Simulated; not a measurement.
# Run report: AlN, single-point calculation

System: AlN (36 atoms in the cell).
Method: DFT, PBE, plane waves, PAW, no spin polarisation.

The structure derives from a Materials Project entry.

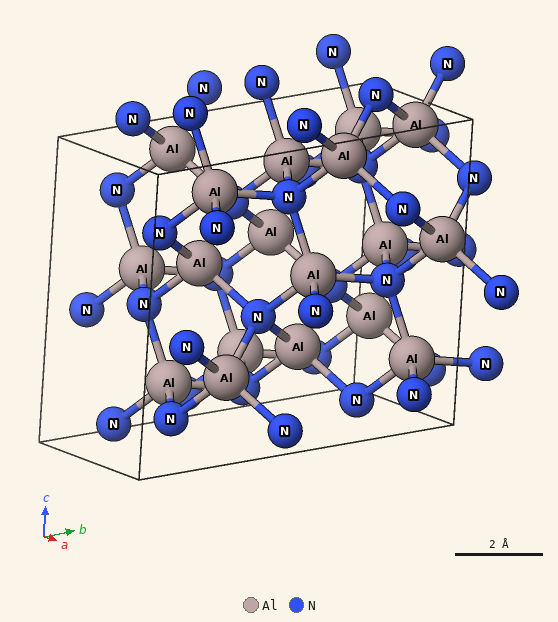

*The structure (ball-and-stick view of the cell of the calculation, seen slightly off an axis; bonded neighbours outside the cell are drawn too).*

Near neighbours in the crystal (not all of them lie inside the picture): Al has 4 N at 1.90 to 1.91 Å; N has 4 Al at 1.90 to 1.91 Å.

## Summary

| quantity | value |
| --- | --- |
| outcome | converged |
| space group (tolerance 0.01 Å) | P6₃mc (186) |
| electrons treated | 144 |
| free energy | −16636.5702 eV |
| Fermi energy | 8.960 eV |
| gap on the k-point mesh | 4.03 eV |
| pressure | 0.00 GPa |
| largest force (length of the vector) | under 0.001 eV/Å |
| hardware | 4 threads of AMD EPYC (Zen 5), 32 GiB of memory available, shared host |
| wall time | 1.8 s (CPU time 6.6 s) |
| peak memory | 1.1 GiB |

## Remarks

Settings chosen away from the usual ones: scf.mixing.preconditioner set to ldos.

## The input
```yaml
crystal:
  lattice:
    - [4.6953126305, -2.7108400111, -5.0180433215]
    - [-4.6953126305, -2.7108400111, -5.0180433215]
    - [0.0, 5.4216800223, -5.0180433215]
  atoms:
    - { symbol: Al, position: [0.2780330358, 0.2780330358, 0.9446997025] }
    - { symbol: Al, position: [0.9446997025, 0.2780330358, 0.2780330358] }
    - { symbol: Al, position: [0.6113663692, 0.9446997025, 0.9446997025] }
    - { symbol: Al, position: [0.6113663692, 0.2780330358, 0.6113663692] }
    - { symbol: Al, position: [0.2780330358, 0.9446997025, 0.2780330358] }
    - { symbol: Al, position: [0.9446997025, 0.6113663692, 0.9446997025] }
    - { symbol: Al, position: [0.9446997025, 0.9446997025, 0.6113663692] }
    - { symbol: Al, position: [0.6113663692, 0.6113663692, 0.2780330358] }
    - { symbol: Al, position: [0.2780330358, 0.6113663692, 0.6113663692] }
    - { symbol: Al, position: [0.8891441469, 0.2224774803, 0.8891441469] }
    - { symbol: Al, position: [0.5558108136, 0.2224774803, 0.2224774803] }
    - { symbol: Al, position: [0.2224774803, 0.8891441469, 0.8891441469] }
    - { symbol: Al, position: [0.2224774803, 0.2224774803, 0.5558108136] }
    - { symbol: Al, position: [0.8891441469, 0.8891441469, 0.2224774803] }
    - { symbol: Al, position: [0.5558108136, 0.5558108136, 0.8891441469] }
    - { symbol: Al, position: [0.5558108136, 0.8891441469, 0.5558108136] }
    - { symbol: Al, position: [0.2224774803, 0.5558108136, 0.2224774803] }
    - { symbol: Al, position: [0.8891441469, 0.5558108136, 0.5558108136] }
    - { symbol: "N", position: [0.1508558531, 0.1508558531, 0.8175225197] }
    - { symbol: "N", position: [0.8175225197, 0.1508558531, 0.1508558531] }
    - { symbol: "N", position: [0.4841891864, 0.8175225197, 0.8175225197] }
    - { symbol: "N", position: [0.4841891864, 0.1508558531, 0.4841891864] }
    - { symbol: "N", position: [0.1508558531, 0.8175225197, 0.1508558531] }
    - { symbol: "N", position: [0.8175225197, 0.4841891864, 0.8175225197] }
    - { symbol: "N", position: [0.8175225197, 0.8175225197, 0.4841891864] }
    - { symbol: "N", position: [0.4841891864, 0.4841891864, 0.1508558531] }
    - { symbol: "N", position: [0.1508558531, 0.4841891864, 0.4841891864] }
    - { symbol: "N", position: [0.0953002975, 0.4286336308, 0.0953002975] }
    - { symbol: "N", position: [0.7619669642, 0.4286336308, 0.4286336308] }
    - { symbol: "N", position: [0.4286336308, 0.0953002975, 0.0953002975] }
    - { symbol: "N", position: [0.4286336308, 0.4286336308, 0.7619669642] }
    - { symbol: "N", position: [0.0953002975, 0.0953002975, 0.4286336308] }
    - { symbol: "N", position: [0.7619669642, 0.7619669642, 0.0953002975] }
    - { symbol: "N", position: [0.7619669642, 0.0953002975, 0.7619669642] }
    - { symbol: "N", position: [0.4286336308, 0.7619669642, 0.4286336308] }
    - { symbol: "N", position: [0.0953002975, 0.7619669642, 0.7619669642] }
basis:
  ecutwfc: 420
  xc_grid: 2
kpoints:
  mp_grid: { grid: [3, 3, 3], shift: [0.0, 0.0, 0.0] }
hamiltonian:
  xc: pbe
scf:
  occupations: { method: gaussian, width: 0.01 }
  mixing: { preconditioner: ldos }
output:
  forces: true
  eigenvalues: true
  stress: true
```

Command:
```bash
dft run input.yaml --threads 4 --pin off --max-ram 8192MiB --backend cpu --events-out ev --progress --plain --runs-dir out
```

## The program's output
```
Engine: dft, x86_64-unknown-linux-gnu
Pseudopotentials: kind: paw
Pseudopotential: Al, paw, valence charge 3, recommended cutoff 420 eV (normal), Al.paw
Pseudopotential: N, paw, valence charge 5, recommended cutoff 420 eV (normal), N.paw
Functional definition: PBE
  parameter kappa = 0.804
  parameter beta = 0.06672455060314922
  exchange = pbe_x(kappa = kappa, mu = beta*pi^2/3)
  correlation = pbe_c(beta = beta)
Crystal: 36 atoms, lattice volume = 383.225 Å³
Basis set: ecut = 420 eV, 7511 PW (Γ), exchange–correlation on 100×100×100 points (8 copies of the dense FFT grid, shifted against one another)
Bands: 108, of which v1, the nominal top of the filled ones, is band 72 counted from 1 (71 counted from 0)
Symmetry: 54 space group operations
Space group: P63mc (ITA 186), of the structure as read, at distance tolerance 7.3e-5 Å
k-points: 6 of 27 (time reversal used)
Non-local potential: Al, projectors of the file, l = 0: 2, l = 1: 2, l = 2: 1
Non-local potential: N, projectors of the file, l = 0: 2, l = 1: 2, l = 2: 1
PAW form: soft (Blöchl's): semilocal exchange-correlation on the pseudo side does not see the compensation charge
PAW one-centre angular grid: Al, 110 points (default); XC on 64 Gauss nodes
PAW one-centre angular grid: N, 110 points (default); XC on 64 Gauss nodes
Initial density: superposition of atomic densities (neutral atoms: chi_scale 0, normalization atom), corrected by the library's trained network
Initial wavefunctions: pseudopotential atomic-orbital guess
Functional: x = pbe(κ = 0.804, μ = 0.2195149727645171), c = pbe(β = 0.06672455060314922)
SCF iter   1: F=—  HF=-16636.569306 eV  |F-HF|=—  |Δ(HF+E_count)|=         —  Δρ=7.94e-4  dr2=1.02e-3  ethr=1.77e-3  ⟨swp⟩=6.0  Hψ=2899  notcnv=0  defer=57
SCF iter   2: F=—  HF=-16636.570343 eV  |F-HF|=—  |Δ(HF+E_count)|=   1.04e-3  Δρ=4.51e-4  dr2=7.48e-4  ethr=7.10e-7  ⟨swp⟩=2.3  Hψ=1223  notcnv=0  defer=177
SCF iter   3: F=—  HF=-16636.570195 eV  |F-HF|=—  |Δ(HF+E_count)|=   1.48e-4  Δρ=2.74e-4  dr2=2.65e-4  ethr=5.19e-7  ⟨swp⟩=2.0  Hψ=898  notcnv=0  defer=27
automatic band count: iteration 3 solves 83 bands in place of 108: the levels show a gap, and the empty bands left out lie too high to hold charge; the band table lists the bands solved (type scf.n_extra_bands for more)
SCF iter   4: F=—  HF=-16636.570141 eV  |F-HF|=—  |Δ(HF+E_count)|=   5.38e-5  Δρ=9.51e-5  dr2=3.31e-5  ethr=1.84e-7  ⟨swp⟩=2.8  Hψ=993  notcnv=0  defer=27
SCF iter   5: F=—  HF=-16636.570225 eV  |F-HF|=—  |Δ(HF+E_count)|=   8.38e-5  Δρ=2.01e-5  dr2=1.53e-6  ethr=2.30e-8  ⟨swp⟩=2.2  Hψ=823  notcnv=0  defer=27
SCF iter   6: F=-16636.570225 eV  HF=-16636.570225 eV  |F-HF|=3.63e-9  |Δ(HF+E_count)|=   3.86e-7  Δρ=1.83e-6  dr2=9.98e-9  ethr=6.94e-11  ⟨swp⟩=6.8  Hψ=2097  notcnv=0
SCF 1 converged in 6 iterations: F = -16636.570225 eV  dr2 = 9.98e-9
  greatest PAW one-centre occupation: 0.787 electrons in one spin orbital (limit 2), on the N atom at site 35 (counted from 0), in its partial waves of l = 0
```

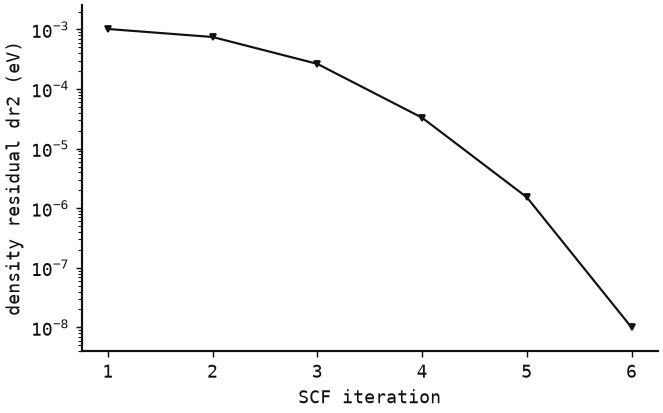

*Convergence of the self-consistent field: density residual dr2 against the SCF iteration.*

The residual falls at every step.

```
SCF converged after 6 iterations
Free energy (F): -16636.570225 eV
Harris-Foulkes:  -16636.570225 eV  (|F-HF|=3.63e-9)
Internal energy: -16636.570225 eV  (E = F + TS)
E sigma→0 (E₀):  -16636.570225 eV
Fermi energy:    8.960215 eV
--- Per-component energies (eV) ---
  E_band       = 250.691299
  E_kinetic    = 2855.896510
  E_local      = -4064.457535  (includes V_loc(G=0)·N_el)
  E_nonlocal   = 994.528264
  E_hartree    = 1409.771998
  E_xc         = -1829.251581
  E_vxc        = -1938.421519  (∫ρ·V_xc dr)
  E_paw        = -10710.599962  (= ΣΔE_a)
  E_vpaw       = -416.406113  (= ΣTr[D̂ρ^β])
  E_aug_tail   = 0.001758  (compensation charges beyond the density's cutoff)
  E_ewald      = -5292.459676
  E_smearing   = -0.000000  (= −TS)
  E_closure    = -0.000000  (closes the sum)
  Σ components = -16636.570225   (vs F -16636.570225, Δ=0.00e0)
--- Forces (eV/Å), atoms counted from 1 ---
  atom   1  Al     0.00000000     0.00000000    -0.00040426
  atom   2  Al    -0.00000000     0.00000000    -0.00040426
  atom   3  Al     0.00000000     0.00000000    -0.00040426
  atom   4  Al    -0.00000000     0.00000000    -0.00040426
  atom   5  Al    -0.00000000     0.00000000    -0.00040426
  atom   6  Al    -0.00000000     0.00000000    -0.00040426
  atom   7  Al     0.00000000     0.00000000    -0.00040426
  atom   8  Al     0.00000000     0.00000000    -0.00040426
  atom   9  Al    -0.00000000     0.00000000    -0.00040426
  atom  10  Al    -0.00000000     0.00000000    -0.00046362
  atom  11  Al     0.00000000     0.00000000    -0.00046362
  atom  12  Al    -0.00000000     0.00000000    -0.00046362
  atom  13  Al    -0.00000000     0.00000000    -0.00046362
  atom  14  Al     0.00000000     0.00000000    -0.00046362
  atom  15  Al     0.00000000     0.00000000    -0.00046362
  atom  16  Al     0.00000000     0.00000000    -0.00046362
  atom  17  Al    -0.00000000     0.00000000    -0.00046362
  atom  18  Al     0.00000000     0.00000000    -0.00046362
  atom  19  N     -0.00000000    -0.00000000     0.00041829
  atom  20  N     -0.00000000    -0.00000000     0.00041829
  atom  21  N     -0.00000000    -0.00000000     0.00041829
  atom  22  N     -0.00000000    -0.00000000     0.00041829
  atom  23  N     -0.00000000    -0.00000000     0.00041829
  atom  24  N     -0.00000000    -0.00000000     0.00041829
  atom  25  N      0.00000000    -0.00000000     0.00041829
  atom  26  N     -0.00000000    -0.00000000     0.00041829
  atom  27  N     -0.00000000    -0.00000000     0.00041829
  atom  28  N      0.00000000    -0.00000000     0.00043737
  atom  29  N     -0.00000000    -0.00000000     0.00043737
  atom  30  N     -0.00000000    -0.00000000     0.00043737
  atom  31  N     -0.00000000    -0.00000000     0.00043737
  atom  32  N      0.00000000    -0.00000000     0.00043737
  atom  33  N     -0.00000000    -0.00000000     0.00043737
  atom  34  N     -0.00000000    -0.00000000     0.00043737
  atom  35  N     -0.00000000    -0.00000000     0.00043737
  atom  36  N      0.00000000    -0.00000000     0.00043737
  max |Σ_I F_I| component: 1.10e-4 eV/Å
--- Stress (GPa, compression-positive) ---
        0.003822       0.000000      -0.000000
        0.000000       0.003822      -0.000000
        0.000000      -0.000000       0.004351
  P = ⅓ Tr σ = 0.0040 GPa (0.040 kbar)
--- Band table (eV; the first three rows and the last of 6) ---
  k-point 0: bands = ["-8.1119", "-6.5977", "-6.5977", "-6.5977", "-6.5977", "-6.5977", "-6.5977", "-6.0341", "-5.9147", "-5.9147", "-5.9147", "-5.9147", "-5.9147", "-5.9147", "-5.6870", "-5.6870", "-5.6869", "-5.6869", "1.0473", "2.0226", "2.0226", "2.0226", "2.0226", "2.0226", "2.0226", "2.2290", "2.2290", "2.7050", "2.7050", "2.7050", "2.7050", "2.7050", "2.7050", "3.1952", "3.1952", "3.1952", "3.1952", "4.4623", "4.4623", "4.4623", "4.4623", "4.4623", "4.4623", "4.5378", "4.5378", "4.6029", "4.6029", "4.6029", "4.6029", "5.4106", "5.4106", "5.4106", "5.4106", "5.4106", "5.4106", "6.0360", "6.0360", "6.0360", "6.0360", "6.0360", "6.0360", "6.0431", "6.0431", "6.0431", "6.0431", "6.0431", "6.0431", "6.1012", "6.1012", "6.7406", "6.7406", "6.9432", "10.9772", "11.9948", "11.9948", "12.4537", "12.4537", "12.4537", "12.4537", "12.4537", "12.4537", "13.3473", "13.3473"]
  k-point 1: bands = ["-7.9135", "-7.3589", "-6.5694", "-6.5694", "-6.3864", "-6.3864", "-6.3051", "-6.3051", "-6.0353", "-6.0290", "-6.0290", "-6.0058", "-5.9693", "-5.8262", "-5.5953", "-5.5953", "-5.5132", "-5.5132", "1.3821", "1.4522", "1.6511", "1.8408", "1.8408", "2.0673", "2.0673", "2.1256", "2.5708", "2.5708", "2.6294", "2.6294", "2.8430", "2.8430", "2.8456", "2.8456", "3.5864", "3.5864", "4.0027", "4.0027", "4.0628", "4.2358", "4.2358", "4.5637", "4.7633", "4.7633", "4.9500", "4.9500", "5.0339", "5.0339", "5.2767", "5.2767", "5.3339", "5.4117", "5.4117", "5.4160", "5.4298", "5.6188", "5.6322", "5.6322", "5.6454", "5.6454", "5.6479", "5.7584", "5.9271", "5.9271", "5.9299", "5.9318", "6.0939", "6.0939", "6.4154", "6.4373", "6.6853", "6.7653", "11.8360", "12.0864", "12.4533", "12.4533", "12.4669", "12.6263", "12.6263", "12.8539", "13.2764", "13.2764", "13.5702"]
  k-point 2: bands = ["-7.7797", "-7.0938", "-7.0938", "-6.8995", "-6.5980", "-6.2903", "-6.2698", "-6.0873", "-6.0873", "-5.9742", "-5.9742", "-5.9073", "-5.9073", "-5.6410", "-5.6410", "-5.5511", "-5.5511", "-5.5264", "1.6049", "1.8061", "1.8255", "1.8255", "1.9793", "1.9793", "2.0139", "2.0139", "2.2532", "2.2532", "2.5261", "2.5261", "2.7403", "2.9455", "3.3381", "3.3381", "3.4025", "3.4450", "3.4450", "3.6862", "3.8696", "3.8696", "4.6196", "4.6196", "4.7409", "4.7409", "4.8977", "4.8977", "4.9567", "5.0312", "5.0312", "5.1636", "5.1636", "5.1760", "5.3954", "5.5212", "5.6283", "5.6283", "5.6292", "5.6613", "5.7923", "5.7923", "5.9125", "5.9943", "6.0055", "6.0055", "6.0969", "6.1126", "6.1126", "6.2298", "6.3786", "6.3786", "6.5422", "6.6093", "12.2583", "12.5140", "12.6807", "12.6807", "12.7191", "12.7191", "12.8311", "13.0392", "13.0392", "13.3563", "13.3879"]
  k-point 5: bands = ["-7.4831", "-7.2790", "-6.9810", "-6.9810", "-6.9449", "-6.4719", "-6.4719", "-6.2174", "-5.8068", "-5.8033", "-5.8033", "-5.7953", "-5.7953", "-5.6983", "-5.6983", "-5.5915", "-5.5034", "-5.5034", "1.4625", "1.8608", "1.8880", "1.8880", "2.0038", "2.0038", "2.0084", "2.0084", "2.2670", "2.2670", "2.3632", "2.9230", "2.9230", "3.1922", "3.3619", "3.3619", "3.5364", "3.5364", "3.6875", "3.6875", "3.9821", "3.9897", "3.9897", "4.0043", "4.0791", "4.0791", "4.1763", "4.6472", "4.6472", "4.7211", "5.0555", "5.1284", "5.1284", "5.5371", "5.7476", "5.7476", "5.7895", "5.8829", "5.9107", "5.9107", "5.9394", "5.9394", "5.9602", "5.9602", "6.0878", "6.0916", "6.1483", "6.1483", "6.2211", "6.3602", "6.3972", "6.3972", "6.5440", "6.5753", "12.1048", "12.8032", "12.8747", "12.8763", "12.8763", "13.1910", "13.1910", "13.3125", "13.3125", "13.3553", "13.5946"]
```

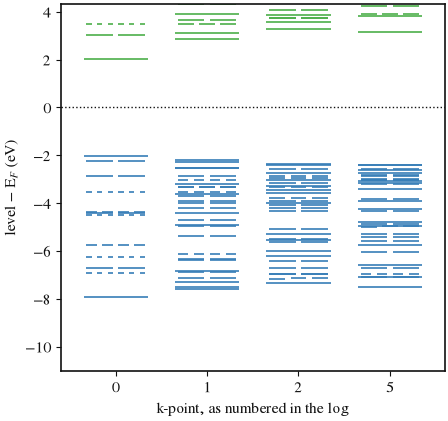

*Kohn–Sham levels near the Fermi level (dotted) at the few k-points that the log prints; levels within 0.02 eV of each other stand side by side.*

Among these points the highest filled and lowest empty levels are 4.03 eV apart, which is the gap on the mesh.
